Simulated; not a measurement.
## Nd⁺: atomic calculation

- system: the neodymium ion Nd⁺ in the configuration [Xe] 4f4 6s1 (4f5/2: 4).
- method: Dirac Kohn-Sham, PBE, spin-unpolarised, spherical densities, finite nucleus (the in-house radial solver)

Results in brief:

- outcome: converged
- total energy: −9629.1702 hartree
- kinetic energy: 10383.3329 hartree
- electron–nucleus energy: −23514.3292 hartree
- Hartree energy: 3724.8043 hartree
- exchange–correlation energy: −222.978273 hartree
- radius at density 0.001 e/bohr³: 4.60 bohr
- SCF iterations: 15
- hardware: 1 CPU thread, shared host

The input:
```
Z 60
configuration [Xe] 4f4 6s1
relativity Dirac
functional pbe,pbe
spin unpolarised
j_filling energy
nucleus finite rms 4.9123 fm
c 137.035999084
```

Energies in input and log are in hartree, lengths in bohr (the nuclear radius in fm).

Output:
```
1s1/2   1   2.0000       -1593.56235354
2s1/2   1   2.0000        -257.81040989
2p1/2   1   2.0000        -243.92573345
2p3/2   1   4.0000        -224.81378326
3s1/2   1   2.0000         -56.09193457
3p1/2   1   2.0000         -50.16032630
3p3/2   1   4.0000         -46.34503012
3d3/2   1   4.0000         -36.01310336
3d5/2   1   6.0000         -35.18838301
4s1/2   1   2.0000         -11.32192892
4p1/2   1   2.0000          -9.08330177
4p3/2   1   4.0000          -8.25661601
4d3/2   1   4.0000          -4.57775612
4d5/2   1   6.0000          -4.43176415
4f5/2   1   4.0000          -0.28438173
4f7/2   1   0.0000          -0.26957533
5s1/2   1   2.0000          -1.70158476
5p1/2   1   2.0000          -1.10619682
5p3/2   1   4.0000          -0.99512633
6s1/2   1   1.0000          -0.30091055
Etot -9629.17024369789
Ekin 10383.332865988803
Encl -23514.32918357516
Eh 3724.8043470486327
Exc -222.97827316016753
err 8.29648238533999e-09
it 15
```

Orbitals:

```csv
orbital,occupation,energy (eV),⟨r⟩ (bohr),outer maximum (bohr)
1s,2,−43363.0,0.02363,0.0151
2s,2,−7015.4,0.1005,0.0857
2p1/2,2,−6637.6,0.08422,0.0651
2p3/2,4,−6117.5,0.09063,0.0705
3s,2,−1526.3,0.2659,0.244
3p1/2,2,−1364.9,0.2556,0.231
3p3/2,4,−1261.1,0.2681,0.243
3d3/2,4,−979.966,0.2394,0.194
3d5/2,6,−957.525,0.2433,0.197
4s,2,−308.085,0.6074,0.566
4p1/2,2,−247.169,0.6239,0.573
4p3/2,4,−224.674,0.6521,0.598
4d3/2,4,−124.567,0.7016,0.614
4d5/2,6,−120.594,0.7117,0.622
5s,2,−46.302,1.474,1.32
5p1/2,2,−30.101,1.664,1.45
5p3/2,4,−27.079,1.754,1.52
6s,1,−8.188,4.024,3.55
4f5/2,4,−7.738,1.101,0.661
4f7/2,0,−7.336,1.121,0.666
```

Slater integrals of the outer shells (hartree):

| integral | value |
| --- | --- |
| F0(4f5/2,4f5/2) | 0.8666 |
| F2(4f5/2,4f5/2) | 0.3925 |
| F4(4f5/2,4f5/2) | 0.2427 |
| F6(4f5/2,4f5/2) | 0.1736 |
| F0(4f5/2,6s1/2) | 0.2883 |
| G3(4f5/2,6s1/2) | 0.0142 |
| F0(4f5/2,5p3/2) | 0.5982 |
| F2(4f5/2,5p3/2) | 0.2197 |
| G2(4f5/2,5p3/2) | 0.1322 |
| G4(4f5/2,5p3/2) | 0.0981 |
| F0(4f5/2,5p1/2) | 0.6229 |
| F2(4f5/2,5p1/2) | 0.2364 |
| G2(4f5/2,5p1/2) | 0.1472 |
| G4(4f5/2,5p1/2) | 0.1085 |

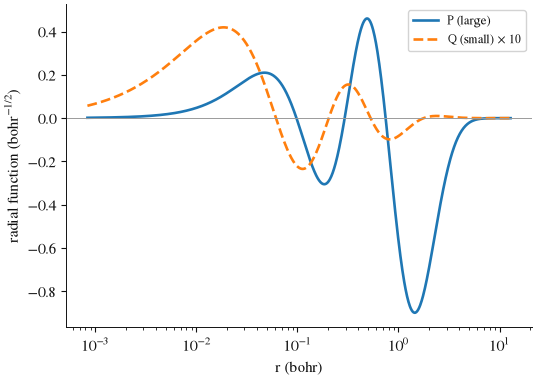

**Figure 1.** The large and small radial components of one occupied spinor. It is 5p1/2. The spinor has κ = 1: the large component has l = 1 and 3 radial nodes (r = 0.0981, 0.294 and 0.748 bohr), the small one has l = 0. The small component carries 0.017 % of the norm; ⟨r⟩ = 1.66 bohr and the eigenvalue is −30.1 eV. The nodes of P give n − l − 1 and its extent picks the shell; Q has as many nodes as P for κ < 0 and one more for κ > 0.

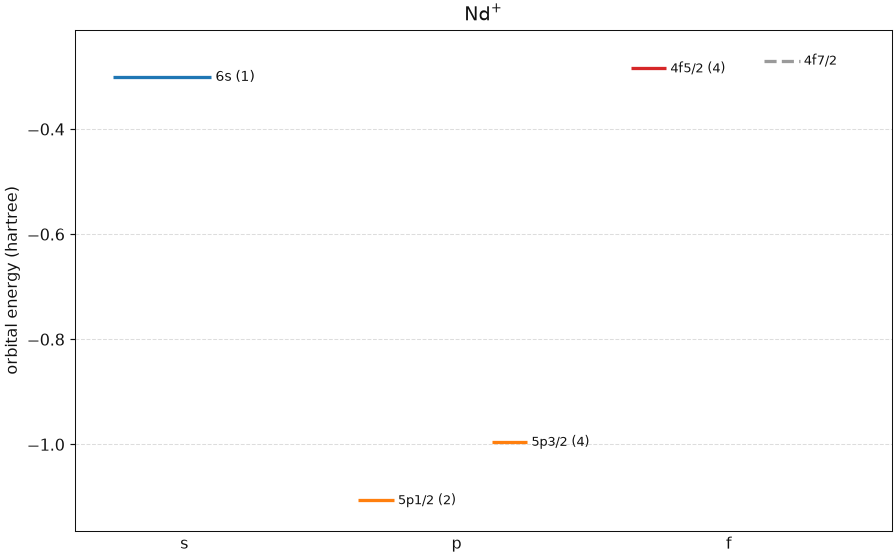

**Figure 2.** The outer levels are drawn by angular momentum (occupations in brackets, the lower j at the left of each column, empty levels dashed). The highest occupied level is 4f5/2 at −0.284 hartree. From the top down the occupied levels run 4f5/2 (−0.284 hartree), 6s (−0.301 hartree), 5p3/2 (−0.995 hartree), 5p1/2 (−1.11 hartree). The lowest empty level drawn is 4f7/2 at −0.270 hartree. Spin-orbit splittings: 4f 0.0148 hartree, 5p 0.111 hartree.

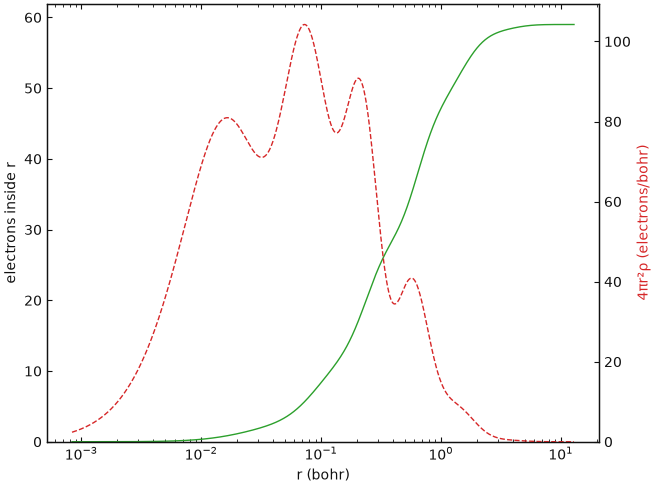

**Figure 3.** The number of electrons inside radius r (solid) and the radial density 4πr²ρ (dashed). The count levels off at 59 electrons. Half of them lie within 0.422 bohr, 90 % within 1.57 bohr and 99 % within 3.81 bohr. The radial density has minima at 0.0319, 0.135 and 0.413 bohr, where the count stands at 2.0, 11.2 and 29.2; these part the shells that the density resolves.

The run behind this took 0.17 s on one thread (processor not recorded).
